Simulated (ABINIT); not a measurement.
# A GW chain in ABINIT: MoSe2 (P6_3/mmc)

How does a plane-wave GW calculation on MoSe2 (P6_3/mmc) run from the first input to the gap?

Program: ABINIT 10.8.3. Level of theory: PBE and many-body steps on it, plane waves. Results are calculated unless marked as measured.

The database entry behind the starting cell has ideal inner coordinates that were not refined, so it need not match the best structure at ambient conditions.

### Step 1. The starting structure

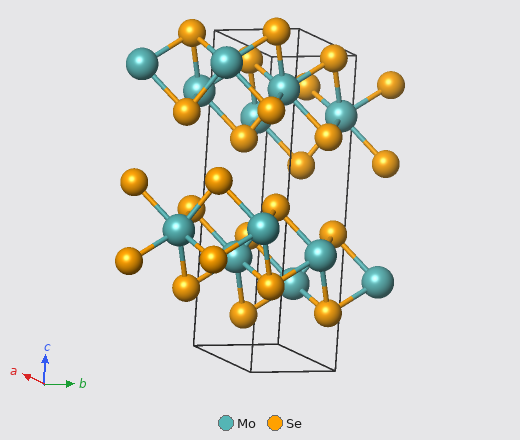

The cell as given, from a free direction (molybdenum teal, selenium orange). 3×2×1 cells are drawn.

The cell and positions come from the Crystallography Open Database and are kept as given unless a step says otherwise.

### Step 2. Ground state

This step: ABINIT 10.8.3; DFT, PBE, plane waves, norm-conserving pseudopotentials.

The ground-state density comes first.

File run.abi:

```
acell 3*1.0 Angstrom
rprim 
  3.287999999975 0.000000000006 0.000000000000
  -1.643999999993 2.847491527619 0.000000000000
  0.000000000000 0.000000000000 12.900000000000
ntypat 2
znucl 42 34
natom 6
typat 1 1 2 2 2 2
xred 
  0.333333333333 0.666666666667 0.250000000000
  0.666666666667 0.333333333333 0.750000000000
  0.333333333333 0.666666666667 0.625000000000
  0.666666666667 0.333333333333 0.125000000000
  0.333333333333 0.666666666667 0.875000000000
  0.666666666667 0.333333333333 0.375000000000
pp_dirpath "pseudos"
pseudos "Mo.upf, Se.upf"
ecut 48
ngkpt 6 6 2
nshiftk 1
shiftk 0 0 0
kptopt 1
chksymbreak 0
nband 69
occopt 1
tolvrs 1e-08
nstep 60
prtwf 0
optforces 0
optstress 0
indata_prefix "in"
outdata_prefix "out"
tmpdata_prefix "tmp"
```

The run is started by

```
OMP_NUM_THREADS=1 mpirun -n 4 abinit run.abi > log
```

Numbers of over 12 decimals in the logs are rounded to 6 here.

Log:

```text
.Version 10.8.3 of ABINIT. v10.8.2 released Aug 2026.

 Symmetries : space group P6_3/m m c (#194); Bravais hP (primitive hexag.)
================================================================================
 Values of the parameters that define the memory need of the present run
     intxc =       0    ionmov =       0      iscf =       7    lmnmax =       6
     lnmax =       6     mgfft =     160  mpssoang =       3    mqgrid =    7603
     natom =       6  nloc_mem =       1    nspden =       1   nspinor =       1
    nsppol =       1      nsym =      24    n1xccc =    2501    ntypat =       2
    occopt =       1   xclevel =       2
-    mband =          69        mffmem =           1         mkmem =           4
       mpw =       12975          nfft =      256000          nkpt =          14
================================================================================
  Rough estimation (10% accuracy) of disk space for files :
================================================================================

--------------------------------------------------------------------------------
------------- Echo of variables that govern the present computation ------------
--------------------------------------------------------------------------------
 -outvars: echo values of preprocessed input variables --------
            acell      1.8897261259E+00  1.8897261259E+00  1.8897261259E+00 Bohr

      chksymbreak           0
             ecut      4.80000000E+01 Hartree
-          fftalg         312

              ixc     -101130
              kpt      0.00000000E+00  0.00000000E+00  0.00000000E+00
                       1.66666667E-01  0.00000000E+00  0.00000000E+00
                       3.33333333E-01  0.00000000E+00  0.00000000E+00
                       5.00000000E-01  0.00000000E+00  0.00000000E+00
                       1.66666667E-01  1.66666667E-01  0.00000000E+00
                       3.33333333E-01  1.66666667E-01  0.00000000E+00
                       3.33333333E-01  3.33333333E-01  0.00000000E+00
                       0.00000000E+00  0.00000000E+00  5.00000000E-01
                       1.66666667E-01  0.00000000E+00  5.00000000E-01
                       3.33333333E-01  0.00000000E+00  5.00000000E-01
                       5.00000000E-01  0.00000000E+00  5.00000000E-01
[...]
kptrlatt        6    0    0      0    6    0      0    0    2
          kptrlen      3.72805170E+01
P           mkmem           4
            natom           6
            nband          69
            ngfft          40      40     160
             nkpt          14
            nstep          60
             nsym          24
           ntypat           2
              occ      2.000000  2.000000  2.000000  2.000000  2.000000  2.000000
                       2.000000  2.000000  2.000000  2.000000  2.000000  2.000000
                       2.000000  2.000000  2.000000  2.000000  2.000000  2.000000
                       2.000000  2.000000  2.000000  2.000000  2.000000  2.000000
                       2.000000  2.000000  2.000000  2.000000  2.000000  2.000000
                       2.000000  2.000000  2.000000  2.000000  2.000000  2.000000
                       2.000000  2.000000  2.000000  2.000000  2.000000  2.000000
                       2.000000  2.000000  2.000000  2.000000  2.000000  2.000000
                       2.000000  2.000000  2.000000  2.000000  2.000000  2.000000
                       2.000000  2.000000  2.000000  2.000000  2.000000  2.000000
                       2.000000  2.000000  0.000000  0.000000  0.000000  0.000000
[...]
optforces           0
        optstress           0
            prtwf           0
            rprim      3.2880000000E+00  6.0000000000E-12  0.0000000000E+00
[...]
spgroup         194

           tolvrs      1.00000000E-08

             xred      3.3333333333E-01  6.6666666667E-01  2.5000000000E-01
[...]
znucl       42.00000   34.00000

================================================================================

 chkinp: Checking input parameters for consistency.

================================================================================
== DATASET  1 ==================================================================
-   mpi_nproc: 4, omp_nthreads: 1 (-1 if OMP is not activated)

--- !DatasetInfo
iteration_state: {dtset: 1, }
dimensions: {natom: 6, nkpt: 14, mband: 69, nsppol: 1, nspinor: 1, nspden: 1, mpw: 12975, }
cutoff_energies: {ecut:  48.0, pawecutdg:  -1.0, }
electrons: {nelect:   1.24000000E+02, charge:   0.00000000E+00, occopt:   1.00000000E+00, tsmear:   1.00000000E-02, }

 Real(R)+Recip(G) space primitive vectors, cartesian coordinates (Bohr,Bohr^-1):
 R(1)=  6.2134195  0.0000000  0.0000000  G(1)=  0.1609420  0.0929199  0.0000000
 R(2)= -3.1067098  5.3809791  0.0000000  G(2)=  0.0000000  0.1858398  0.0000000
 R(3)=  0.0000000  0.0000000 24.3774670  G(3)=  0.0000000  0.0000000  0.0410215
 Unit cell volume ucvol=  8.1504307E+02 bohr^3
 Angles (23,13,12)=  9.00000000E+01  9.00000000E+01  1.20000000E+02 degrees

 getcut: wavevector=  0.0000  0.0000  0.0000  ngfft=  40  40 160
         ecut(hartree)=     48.000   => boxcut(ratio)=   2.06416

--- Pseudopotential description ------------------------------------------------
[...]
pspatm: atomic psp has been read  and splines computed

- Se Generated using ONCVPSP code by D. R. Hamann
- 34.00000  24.00000  171031                  znucl, zion, pspdat
12 -101130 2 -1 1214                          pspcod,pspxc,lmax,lloc,mmax
     nproj     2     2     2
  pspatm : epsatm=   25.39064422
         --- l  ekb(1:nproj) -->
[...]
pspatm: atomic psp has been read  and splines computed

   1.65510802E+04                                ecore*ucvol(ha*bohr**3)
--------------------------------------------------------------------------------

_setup2: Arith. and geom. avg. npw (full set) are   12945.375   12945.360

================================================================================

--- !BeginCycle
iteration_state: {dtset: 1, }
solver: {iscf: 7, nstep: 60, nline: 4, wfoptalg: 0, }
tolerances: {tolvrs: 1.00E-08, }

     iter   Etot(hartree)      deltaE(h)  residm     vres2
 ETOT  1  -1486.8635620412    -1.487E+03 1.822E+00 2.025E+03
 ETOT  2  -1493.2936455884    -6.430E+00 5.524E-02 9.342E+03
 ETOT  3  -1493.7299686256    -4.363E-01 6.495E-02 1.810E+02
 ETOT  4  -1493.7381796920    -8.211E-03 3.814E-03 1.705E+02
 ETOT  5  -1493.7440826639    -5.903E-03 1.907E-03 2.905E+01
 ETOT  6  -1493.7464029326    -2.320E-03 2.011E-03 5.223E+00
 ETOT  7  -1493.7466431633    -2.402E-04 8.863E-04 1.761E-02
 ETOT  8  -1493.7466446435    -1.480E-06 1.385E-03 5.955E-03
 ETOT  9  -1493.7466449294    -2.859E-07 6.508E-04 6.905E-04
 ETOT 10  -1493.7466450125    -8.313E-08 8.739E-04 2.458E-06
 ETOT 11  -1493.7466450130    -4.609E-10 4.130E-04 8.419E-07
 ETOT 12  -1493.7466450130    -2.547E-11 5.445E-04 2.504E-08
 ETOT 13  -1493.7466450129     7.140E-11 2.677E-04 8.336E-10

 At SCF step   13       vres2   =  8.34E-10 < tolvrs=  1.00E-08 =>converged.

--- !ResultsGS
iteration_state: {dtset: 1, }
comment   : Summary of ground state results
lattice_vectors:
- [  6.2134195,   0.0000000,   0.0000000, ]
- [ -3.1067098,   5.3809791,   0.0000000, ]
- [  0.0000000,   0.0000000,  24.3774670, ]
lattice_lengths: [   6.21342,    6.21342,   24.37747, ]
lattice_angles: [ 90.000,  90.000, 120.000, ] # degrees, (23, 13, 12)
lattice_volume:   8.1504307E+02
convergence: {deltae:  7.140E-11, res2:  8.336E-10, residm:  2.677E-04, diffor:  0.000E+00, }
etotal    :  -1.49374665E+03
entropy   :   0.00000000E+00
fermie    :   3.39518890E-01
cartesian_stress_tensor: null
pressure_GPa: null
xred      :
- [  3.3333E-01,   6.6667E-01,   2.5000E-01, Mo]
- [  6.6667E-01,   3.3333E-01,   7.5000E-01, Mo]
- [  3.3333E-01,   6.6667E-01,   6.2500E-01, Se]
- [  6.6667E-01,   3.3333E-01,   1.2500E-01, Se]
- [  3.3333E-01,   6.6667E-01,   8.7500E-01, Se]
- [  6.6667E-01,   3.3333E-01,   3.7500E-01, Se]
cartesian_forces: null
force_length_stats: {min: null, max: null, mean: null, }

 Integrated electronic density in atomic spheres:
 ------------------------------------------------
 Atom  Sphere_radius  Integrated_density
[...]
================================================================================

 ----iterations are completed or convergence reached----

 Mean square residual over all n,k,spin=   72.220E-08; max=  26.775E-05
 reduced coordinates (array xred) for    6 atoms
[...]
0.666666666667      0.333333333333      0.750000000000
       0.333333333333      0.666666666667      0.625000000000
       0.666666666667      0.333333333333      0.125000000000
       0.333333333333      0.666666666667      0.875000000000
       0.666666666667      0.333333333333      0.375000000000
 rms dE/dt=  0.0000E+00; max dE/dt=  0.0000E+00; dE/dt below (all hartree)
    1       0.000000000000      0.000000000000      0.000000000000
    2       0.000000000000      0.000000000000      0.000000000000
    3       0.000000000000      0.000000000000      0.000000000000
    4       0.000000000000      0.000000000000      0.000000000000
    5       0.000000000000      0.000000000000      0.000000000000
    6       0.000000000000      0.000000000000      0.000000000000

 cartesian coordinates (angstrom) at end:
    1     -3.67e-12     1.898328     3.225000
    2      1.644000     0.949164     9.675000
    3     -3.67e-12     1.898328     8.062500
    4      1.644000     0.949164     1.612500
    5     -3.67e-12     1.898328    11.287500
    6      1.644000     0.949164     4.837500
 length scales=  1.889726125908  1.889726125908  1.889726125908 bohr
              =  1.000000000000  1.000000000000  1.000000000000 angstroms
 prteigrs : about to open file out_EIG
 Fermi (or HOMO) energy (hartree) =   0.33952   Average Vxc (hartree)=  -0.41331
 Eigenvalues (hartree) for nkpt=  14  k points:
 kpt#   1, nband= 69, wtk=  0.01389, kpt=  0.0000  0.0000  0.0000 (reduced coord)
  -7.31439   -7.31439   -7.31439   -7.31439   -5.09091   -5.09091   -5.09091   -5.09091
  -5.09091   -5.09091   -5.09091   -5.09091   -5.08888   -5.08887   -5.08887   -5.08887
  -1.91317   -1.91317   -1.42314   -1.42314   -1.42314   -1.42314   -1.42312   -1.42312
  -1.42312   -1.42312   -1.42140   -1.42140   -1.42139   -1.42139   -1.42135   -1.42135
  -1.42134   -1.42134   -1.42072   -1.42072   -1.42060   -1.42059   -0.96432   -0.96432
  -0.95759   -0.95759   -0.95759   -0.95759   -0.21477   -0.20622   -0.17406   -0.16041
   0.09477    0.13209    0.21805    0.23185    0.23185    0.23232    0.23232    0.27096
   0.27096    0.27239    0.27239    0.29986    0.30735    0.33952    0.42825    0.42830
   0.43012    0.43014    0.43865    0.43874    0.44508
 prteigrs : prtvol=0 or 1, do not print more k-points.

--- !EnergyTerms
iteration_state     : {dtset: 1, }
comment             : Components of total free energy in Hartree
kinetic             :  6.29877999431901E+02
hartree             :  5.82293529304812E+02
xc                  : -1.36178660288701E+02
Ewald energy        : -7.00233141296774E+02
psp_core            :  2.03070005307541E+01
local_psp           : -1.56060132758395E+03
non_local_psp       : -3.29212045110948E+02
total_energy        : -1.49374664501291E+03
total_energy_eV     : -4.06469169110846E+04
band_energy         : -2.51931609052525E+02

== END DATASET(S) ==============================================================
================================================================================

 -outvars: echo values of variables after computation  --------
           etotal     -1.4937466450E+03
            nband          69
             nkpt          14
          spgroup         194
 [... the other variables as echoed above ...]

 Calculation completed.
```

Run time: 3.6 min. Hardware: 4 MPI ranks of Arm Neoverse V1, shared host; peak memory 0.69 GiB; 14 min of CPU time.

Numbers from this step:

```
total energy               : -40646.9169 eV
gap                        : 0.8933 eV
k of the valence top       : 0, 0, 0
k of the conduction bottom : 0.3333, 0.3333, 0
least direct gap           : 1.376 eV
```

The gap is indirect, with the least direct gap 0.48 eV higher.

### Step 3. Empty states on the mesh, 3×3×1 mesh, 162 bands

The sums over transitions need many empty states on a uniform mesh; this step solves for them.

run.abi: that of step 2 with these lines changed.

```diff
@@ -19,3 +19,3 @@
 ecut 48
-ngkpt 6 6 2
+ngkpt 3 3 1
 nshiftk 1
@@ -24,9 +24,10 @@
 chksymbreak 0
-nband 69
-occopt 1
-tolvrs 1e-08
+iscf -2
+irdden 1
+istwfk *1
+nband 162
+nbdbuf 14
+tolwfr 1e-09
 nstep 60
-prtwf 0
-optforces 0
-optstress 0
+prtvol 0
 indata_prefix "in"
```

The run is started by

```
OMP_NUM_THREADS=1 mpirun -n 3 abinit run.abi > log
```

Log:

```text
.Version 10.8.3 of ABINIT. v10.8.2 released Aug 2026.

 Symmetries : space group P6_3/m m c (#194); Bravais hP (primitive hexag.)
[... echo of the input left out ...]
== DATASET  1 ==================================================================
-   mpi_nproc: 3, omp_nthreads: 1 (-1 if OMP is not activated)

--- !DatasetInfo
iteration_state: {dtset: 1, }
dimensions: {natom: 6, nkpt: 3, mband: 162, nsppol: 1, nspinor: 1, nspden: 1, mpw: 12966, }
cutoff_energies: {ecut:  48.0, pawecutdg:  -1.0, }
electrons: {nelect:   1.24000000E+02, charge:   0.00000000E+00, occopt:   1.00000000E+00, tsmear:   1.00000000E-02, }

 Real(R)+Recip(G) space primitive vectors, cartesian coordinates (Bohr,Bohr^-1):
 R(1)=  6.2134195  0.0000000  0.0000000  G(1)=  0.1609420  0.0929199  0.0000000
 R(2)= -3.1067098  5.3809791  0.0000000  G(2)=  0.0000000  0.1858398  0.0000000
 R(3)=  0.0000000  0.0000000 24.3774670  G(3)=  0.0000000  0.0000000  0.0410215
 Unit cell volume ucvol=  8.1504307E+02 bohr^3
 Angles (23,13,12)=  9.00000000E+01  9.00000000E+01  1.20000000E+02 degrees

 getcut: wavevector=  0.0000  0.0000  0.0000  ngfft=  40  40 160
         ecut(hartree)=     48.000   => boxcut(ratio)=   2.06416

--- Pseudopotential description ------------------------------------------------
- Mo Generated using ONCVPSP code by D. R. Hamann
- 42.00000  14.00000  171031                  znucl, zion, pspdat
12 -101130 2 -1 1640                          pspcod,pspxc,lmax,lloc,mmax
     nproj     2     2     2
  pspatm : epsatm=   15.95693798
         --- l  ekb(1:nproj) -->
             0   13.833287    1.350687
             1    8.015347    1.134034
             2    2.765699    0.969071
 pspatm: atomic psp has been read  and splines computed

- Se Generated using ONCVPSP code by D. R. Hamann
- 34.00000  24.00000  171031                  znucl, zion, pspdat
12 -101130 2 -1 1214                          pspcod,pspxc,lmax,lloc,mmax
     nproj     2     2     2
  pspatm : epsatm=   25.39064422
         --- l  ekb(1:nproj) -->
[...]
pspatm: atomic psp has been read  and splines computed

--------------------------------------------------------------------------------

================================================================================
 prteigrs : about to open file out_EIG
 Non-SCF case, kpt    1 (  0.00000  0.00000  0.00000), residuals and eigenvalues=
  6.05E-10  5.66E-10  6.08E-10  4.21E-10  1.73E-10  7.93E-10  1.43E-10  9.26E-10
  9.11E-10  8.25E-10  1.21E-10  8.81E-10  9.37E-10  7.31E-10  5.19E-10  8.01E-10
  2.75E-10  7.90E-10  8.48E-10  5.84E-10  7.63E-10  8.00E-10  6.99E-10  5.77E-10
[...]
1.95E-04  2.05E-04
 -7.3144E+00 -7.3144E+00 -7.3144E+00 -7.3144E+00 -5.0909E+00 -5.0909E+00
 -5.0909E+00 -5.0909E+00 -5.0909E+00 -5.0909E+00 -5.0909E+00 -5.0909E+00
 -5.0889E+00 -5.0889E+00 -5.0889E+00 -5.0889E+00 -1.9132E+00 -1.9132E+00
[...]
1.8480E+00  1.8560E+00  1.8680E+00  1.8680E+00  1.9021E+00  1.9093E+00
  1.9093E+00  1.9201E+00  1.9202E+00  1.9284E+00  1.9288E+00  1.9529E+00
 prteigrs : prtvol=0 or 1, do not print more k-points.

--- !ResultsGS
iteration_state: {dtset: 1, }
comment   : Summary of ground state results
lattice_vectors:
- [  6.2134195,   0.0000000,   0.0000000, ]
- [ -3.1067098,   5.3809791,   0.0000000, ]
- [  0.0000000,   0.0000000,  24.3774670, ]
lattice_lengths: [   6.21342,    6.21342,   24.37747, ]
lattice_angles: [ 90.000,  90.000, 120.000, ] # degrees, (23, 13, 12)
lattice_volume:   8.1504307E+02
convergence: {deltae:  0.000E+00, res2:  0.000E+00, residm:  9.953E-10, diffor:  0.000E+00, }
etotal    :  -1.49374665E+03
entropy   :   0.00000000E+00
fermie    :   3.39518890E-01
cartesian_stress_tensor: null
pressure_GPa: null
xred      :
- [  3.3333E-01,   6.6667E-01,   2.5000E-01, Mo]
- [  6.6667E-01,   3.3333E-01,   7.5000E-01, Mo]
- [  3.3333E-01,   6.6667E-01,   6.2500E-01, Se]
- [  6.6667E-01,   3.3333E-01,   1.2500E-01, Se]
- [  3.3333E-01,   6.6667E-01,   8.7500E-01, Se]
- [  6.6667E-01,   3.3333E-01,   3.7500E-01, Se]
cartesian_forces: null
force_length_stats: {min: null, max: null, mean: null, }

 Integrated electronic density in atomic spheres:
 ------------------------------------------------
 Atom  Sphere_radius  Integrated_density
[...]
================================================================================

 ----iterations are completed or convergence reached----

 Mean square residual over all n,k,spin=   48.524E-11; max=  99.534E-11
 reduced coordinates (array xred) for    6 atoms
[...]
0.333333333333      0.666666666667      0.875000000000
       0.666666666667      0.333333333333      0.375000000000

 cartesian coordinates (angstrom) at end:
    1     -3.67e-12     1.898328     3.225000
    2      1.644000     0.949164     9.675000
    3     -3.67e-12     1.898328     8.062500
    4      1.644000     0.949164     1.612500
    5     -3.67e-12     1.898328    11.287500
    6      1.644000     0.949164     4.837500
 length scales=  1.889726125908  1.889726125908  1.889726125908 bohr
              =  1.000000000000  1.000000000000  1.000000000000 angstroms
 prteigrs : about to open file out_EIG
 Eigenvalues (hartree) for nkpt=   3  k points:
 kpt#   1, nband=162, wtk=  0.11111, kpt=  0.0000  0.0000  0.0000 (reduced coord)
[...]
1.80977    1.83347    1.84159    1.84159    1.84470    1.84581    1.84802    1.85604
   1.86800    1.86801    1.90211    1.90927    1.90930    1.92008    1.92017    1.92835
   1.92880    1.95294
 prteigrs : prtvol=0 or 1, do not print more k-points.

== END DATASET(S) ==============================================================
================================================================================

 -outvars: echo values of variables after computation  --------
            nband         162
             nkpt           3
          spgroup         194
 [... the other variables as echoed above ...]

 Calculation completed.
```

The job ended after 1.7 min (3 MPI ranks; peak memory 0.38 GiB).

Numbers from this step:

* gap: 0.8933 eV
* k of the valence top: 0, 0, 0
* k of the conduction bottom: 0.3333, 0.3333, 0
* least direct gap: 1.376 eV
* k points computed: 3
* lowest point of the top converged band, above the valence top: 36.73 eV

On this mesh the gap is 0.893 eV.

[end of part 1 of 2]

[Paths, hosts, dates, memory and timing lines, banners, echoed tables and standing remarks are left out of the program output.]

[Logs are printed without paths, hosts, clocks, repeated set-up lines and the standing remarks that a program may print on its own settings, such as how far it seeks lower states.]

[Runs of the session that timed out or met a known fault of the program may be left out.]

[Hosts, paths, dates, database ids (printed as entryN), source tags and the programs' standing remarks are cut or masked in the printed files.]

[G0W0 gaps are taken among the corrected bands and points alone; a level outside them can change the order at an edge.]

[Where the unnamed code stands beside ABINIT at settings called matched, ABINIT's density can come from a denser mesh and the files from another edition; pairs whose starting gaps differed by over 0.03 eV were left out, so agreement reads better than it is.]
